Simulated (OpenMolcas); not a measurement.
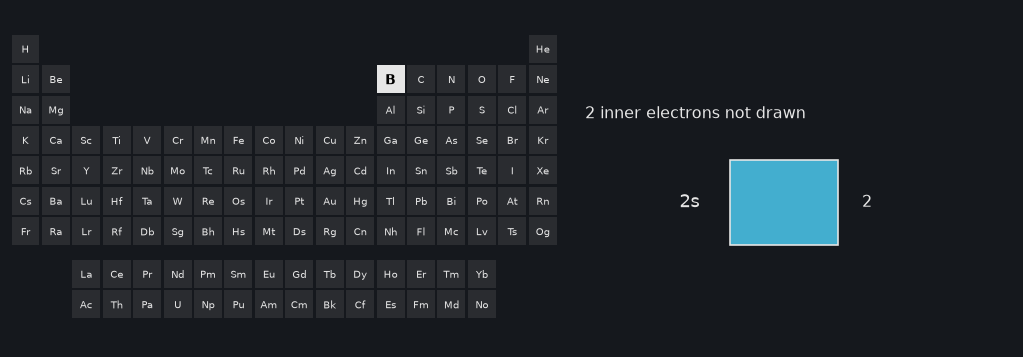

*Left, the place of boron in the periodic table; right, the outer shells of the leading configuration of the lowest level: a box for each of the 2l + 1 orbitals, shaded by the share of the shell that is filled, with the electron count at the right.*

**Multiconfigurational calculation, with input and output: B⁺**

System: B⁺.
Method: state-averaged SS-CASPT2, IPEA shift 0.35, imaginary shift 0.25 hartree, closed shells 1s correlated, active space 2 electrons in the shells 2s 2p, basis ANO-RCC-VQZP, DKH4 scalar Hamiltonian, spin-orbit coupling by RASSI with atomic mean-field integrals (OpenMolcas).

Input file:
```
&GATEWAY
Coord
1

B 0.0 0.0 0.0
Basis=ANO-RCC-VQZP
Group=XYZ
NoMove
AngMom=0.0 0.0 0.0
AMFI
&SEWARD
Relativistic=R04O02
&RASSCF
FileOrb=start.orb
Symmetry=1
Spin=3
nActEl=2 0 0
Inactive=1 0
Ras2=1 3
CIRoot=3 3 1
SDav=3
CIMx=300
Iter=120 100
PrWF=0.3
OrbListing=Nothing
MaxOrb=0
Atom
>>> COPY $Project.JobIph JOB001
&RASSCF
FileOrb=start.orb
Symmetry=1
Spin=1
nActEl=2 0 0
Inactive=1 0
Ras2=1 3
CIRoot=7 7 1
SDav=7
CIMx=300
Iter=120 100
PrWF=0.3
OrbListing=Nothing
MaxOrb=0
Atom
>>> COPY $Project.JobIph JOB002
&RASSCF
FileOrb=start.orb
Symmetry=2
Spin=3
nActEl=2 0 0
Inactive=1 0
Ras2=1 3
CIRoot=3 3 1
SDav=3
CIMx=300
Iter=120 100
PrWF=0.3
OrbListing=Nothing
MaxOrb=0
Atom
>>> COPY $Project.JobIph JOB003
&RASSCF
FileOrb=start.orb
Symmetry=2
Spin=1
nActEl=2 0 0
Inactive=1 0
Ras2=1 3
CIRoot=3 3 1
SDav=3
CIMx=300
Iter=120 100
PrWF=0.3
OrbListing=Nothing
MaxOrb=0
Atom
>>> COPY $Project.JobIph JOB004
&RASSI
NrOfJobIphs=4 3 7 3 3
1 2 3
1 2 3 4 5 6 7
1 2 3
1 2 3
IphNames
JOB001
JOB002
JOB003
JOB004
EJob
SpinOrbit
DIPRint=1.0
SOCoupling=1000.0
Subsets=2
MEES
Property=10
'ANGMOM' 1 'ANGMOM' 2 'ANGMOM' 3 'MLTPL  1' 1 'MLTPL  1' 2 'MLTPL  1' 3
'AMFI' 1 'AMFI' 2 'AMFI' 3 'MLTPL  2' 6
SOProperty=3
'ANGMOM' 1 'ANGMOM' 2 'ANGMOM' 3
>>> COPY JOB001 $Project.JobIph
&CASPT2
Multistate=3 1 2 3
NoMult
Frozen=0 0
IPEA=0.35
Imaginary=0.25
MaxIter=60
WThr=0.0 0.3 0.05
PrWF=0.5
NoMix
>>> COPY JOB002 $Project.JobIph
&CASPT2
Multistate=7 1 2 3 4 5 6 7
NoMult
Frozen=0 0
IPEA=0.35
Imaginary=0.25
MaxIter=60
WThr=0.0 0.3 0.05
PrWF=0.5
NoMix
>>> COPY JOB003 $Project.JobIph
&CASPT2
Multistate=3 1 2 3
NoMult
Frozen=0 0
IPEA=0.35
Imaginary=0.25
MaxIter=60
WThr=0.0 0.3 0.05
PrWF=0.5
NoMix
>>> COPY JOB004 $Project.JobIph
&CASPT2
Multistate=3 1 2 3
NoMult
Frozen=0 0
IPEA=0.35
Imaginary=0.25
MaxIter=60
WThr=0.0 0.3 0.05
PrWF=0.5
NoMix
```

The file start.orb holds starting orbitals from an earlier step. A driver script formed the levels outside the program, from RASSI's spin-orbit matrix and the CASPT2 energies (for multi-state variants, the effective Hamiltonian), averaged over the components of each term or state. The log and the time are those of the CASPT2 step.

Hardware: 1 CPU thread, shared host.

Command:
```bash
OMP_NUM_THREADS=1 MOLCAS_MEM=2252 MOLCAS_PROJECT=a pymolcas a.inp > a.log  # once for each step of the input, in one work folder
```

Log (extracts):
```
--- CASPT2 ---
Orbital specifications:
      -----------------------

      Symmetry species                           1   2
                                                ag  au
      Frozen orbitals                            0   0
      Inactive orbitals                          1   0
      Active orbitals                            1   3
      Secondary orbitals                        27  23
      Deleted orbitals                           0   0
      Number of basis functions                 29  26
Type of calculation                        SS-CASPT2
      Fock operator                              state-specific
      IPEA shift                                 0.35
      Real shift                                 0.00
      Imaginary shift                            0.25
      The input orbitals will be transformed to quasi-canonical
Reference energy:         -23.8407008699
      E2 (Non-variational):      -0.0469990432
      Shift correction:          -0.0000893897
      E2 (Variational):          -0.0470884328
      Total energy:             -23.8877893028
      Residual norm:              0.0000004330
      Reference weight:           0.99580
      Contributions to the CASPT2 correlation energy
      Active & Virtual Only:         -0.0072503998
      One Inactive Excited:          -0.0068377552
      Two Inactive Excited:          -0.0329108881
Reference energy:         -23.8407008699
      E2 (Non-variational):      -0.0469990432
      Shift correction:          -0.0000893897
      E2 (Variational):          -0.0470884328
      Total energy:             -23.8877893028
      Residual norm:              0.0000004330
      Reference weight:           0.99580
      Contributions to the CASPT2 correlation energy
      Active & Virtual Only:         -0.0072503998
      One Inactive Excited:          -0.0068377552
      Two Inactive Excited:          -0.0329108881
::    CASPT2 Root  1     Total energy:    -23.88778930
::    CASPT2 Root  2     Total energy:    -23.88778930
::    CASPT2 Root  3     Total energy:    -23.88778930
--- CASPT2 ---
Orbital specifications:
      -----------------------

      Symmetry species                           1   2
                                                ag  au
      Frozen orbitals                            0   0
      Inactive orbitals                          1   0
      Active orbitals                            1   3
      Secondary orbitals                        27  23
      Deleted orbitals                           0   0
      Number of basis functions                 29  26
Type of calculation                        SS-CASPT2
      Fock operator                              state-specific
      IPEA shift                                 0.35
      Real shift                                 0.00
      Imaginary shift                            0.25
      The input orbitals will be transformed to quasi-canonical
Reference energy:         -24.2982124934
      E2 (Non-variational):      -0.0418255925
      Shift correction:          -0.0000956143
      E2 (Variational):          -0.0419212068
      Total energy:             -24.3401337002
      Residual norm:              0.0000001766
      Reference weight:           0.99644
      Contributions to the CASPT2 correlation energy
      Active & Virtual Only:         -0.0050683508
      One Inactive Excited:          -0.0052368280
      Two Inactive Excited:          -0.0315204137
Reference energy:         -23.7851227917
      E2 (Non-variational):      -0.0761230095
      Shift correction:          -0.0016861765
      E2 (Variational):          -0.0778091861
      Total energy:             -23.8629319778
      Residual norm:              0.0000001107
      Reference weight:           0.97286
      Contributions to the CASPT2 correlation energy
      Active & Virtual Only:         -0.0368959357
      One Inactive Excited:          -0.0063007508
      Two Inactive Excited:          -0.0329263230
::    CASPT2 Root  1     Total energy:    -24.34013370
::    CASPT2 Root  2     Total energy:    -23.86293198
::    CASPT2 Root  3     Total energy:    -23.86292871
::    CASPT2 Root  4     Total energy:    -23.86292867
::    CASPT2 Root  5     Total energy:    -23.86293661
::    CASPT2 Root  6     Total energy:    -23.86292891
::    CASPT2 Root  7     Total energy:    -23.74567089
--- CASPT2 ---
Orbital specifications:
      -----------------------

      Symmetry species                           1   2
                                                ag  au
      Frozen orbitals                            0   0
      Inactive orbitals                          1   0
      Active orbitals                            1   3
      Secondary orbitals                        27  23
      Deleted orbitals                           0   0
      Number of basis functions                 29  26
Type of calculation                        SS-CASPT2
      Fock operator                              state-specific
      IPEA shift                                 0.35
      Real shift                                 0.00
      Imaginary shift                            0.25
      The input orbitals will be transformed to quasi-canonical
Reference energy:         -24.1264625463
      E2 (Non-variational):      -0.0432981063
      Shift correction:          -0.0001325575
      E2 (Variational):          -0.0434306639
      Total energy:             -24.1698932102
      Residual norm:              0.0000004785
      Reference weight:           0.99576
      Contributions to the CASPT2 correlation energy
      Active & Virtual Only:         -0.0057088976
      One Inactive Excited:          -0.0055041797
      Two Inactive Excited:          -0.0320850290
Reference energy:         -24.1264625463
      E2 (Non-variational):      -0.0432981063
      Shift correction:          -0.0001325575
      E2 (Variational):          -0.0434306639
      Total energy:             -24.1698932102
      Residual norm:              0.0000004785
      Reference weight:           0.99576
      Contributions to the CASPT2 correlation energy
      Active & Virtual Only:         -0.0057088976
      One Inactive Excited:          -0.0055041797
      Two Inactive Excited:          -0.0320850290
::    CASPT2 Root  1     Total energy:    -24.16989321
::    CASPT2 Root  2     Total energy:    -24.16989321
::    CASPT2 Root  3     Total energy:    -24.16989321
--- CASPT2 ---
Orbital specifications:
      -----------------------

      Symmetry species                           1   2
                                                ag  au
      Frozen orbitals                            0   0
      Inactive orbitals                          1   0
      Active orbitals                            1   3
      Secondary orbitals                        27  23
      Deleted orbitals                           0   0
      Number of basis functions                 29  26
Type of calculation                        SS-CASPT2
      Fock operator                              state-specific
      IPEA shift                                 0.35
      Real shift                                 0.00
      Imaginary shift                            0.25
      The input orbitals will be transformed to quasi-canonical
Reference energy:         -23.9189731808
      E2 (Non-variational):      -0.0775817971
      Shift correction:          -0.0008654046
      E2 (Variational):          -0.0784472017
      Total energy:             -23.9974203825
      Residual norm:              0.0000003045
      Reference weight:           0.97870
      Contributions to the CASPT2 correlation energy
      Active & Virtual Only:         -0.0383797379
      One Inactive Excited:          -0.0070854950
      Two Inactive Excited:          -0.0321165641
Reference energy:         -23.9189731808
      E2 (Non-variational):      -0.0775817971
      Shift correction:          -0.0008654046
      E2 (Variational):          -0.0784472017
      Total energy:             -23.9974203825
      Residual norm:              0.0000003045
      Reference weight:           0.97870
      Contributions to the CASPT2 correlation energy
      Active & Virtual Only:         -0.0383797379
      One Inactive Excited:          -0.0070854950
      Two Inactive Excited:          -0.0321165641
::    CASPT2 Root  1     Total energy:    -23.99742038
::    CASPT2 Root  2     Total energy:    -23.99742038
::    CASPT2 Root  3     Total energy:    -23.99742038
```

Spin-orbit levels, grouped by J and assigned:

```tsv
Configuration	Level	E (cm⁻¹)	LS purity (%)	Landé g
2s²	¹S₀	0	100	–
2s 2p	³P°₀	37,350	100	–
2s 2p	³P°₁	37,360	100	1.501
2s 2p	³P°₂	37,370	100	1.501
2s 2p	¹P°₁	75,220	100	1.000
2p²	³P₀	99,260	100	–
2p²	³P₁	99,270	100	1.501
2p²	³P₂	99,290	100	1.501
2p²	¹D₂	104,700	100	1.000
2p²	¹S₀	130,500	100	–
```

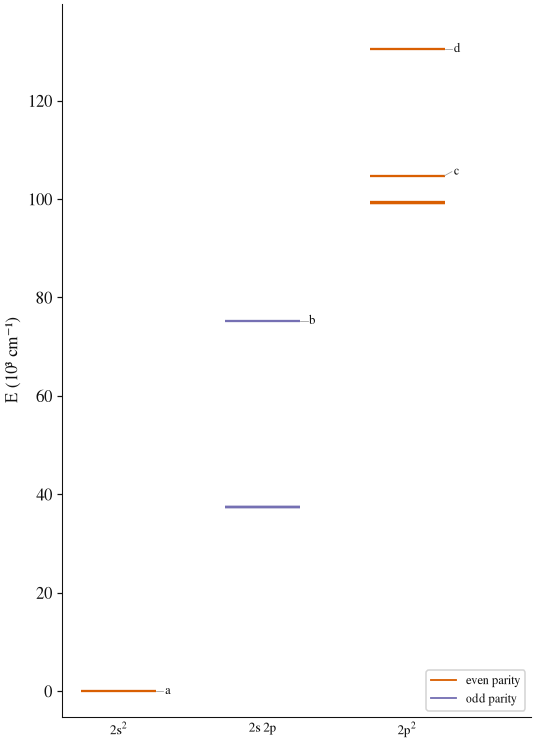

*The lowest computed levels of B⁺, 4 of them lettered.*

a: 2s² ¹S₀ at 0; b: 2s 2p ¹P°₁ at 75,200 cm⁻¹; c: 2p² ¹D₂ at 105,000 cm⁻¹; d: 2p² ¹S₀ at 130,000 cm⁻¹.

Key numbers:

```
                                 quantity                                       value
                                  outcome                                   converged
                             lowest level                                     2s² ¹S₀
                      first excited level  2s 2p ³P°₀, 37,349 cm⁻¹ (measured: 37,336)
      energy of the lowest spin-free term                           −24.34013 hartree
    energy of the lowest spin-orbit level                           −24.34013 hartree
                CASPT2 correlation energy                             −0.0419 hartree
largest spread among components of a term                                    1.7 cm⁻¹
                  lowest reference weight                                       0.970
                                wall time                                       2.2 s
```

Notes:

Caveats: only configurations of the active space are included.
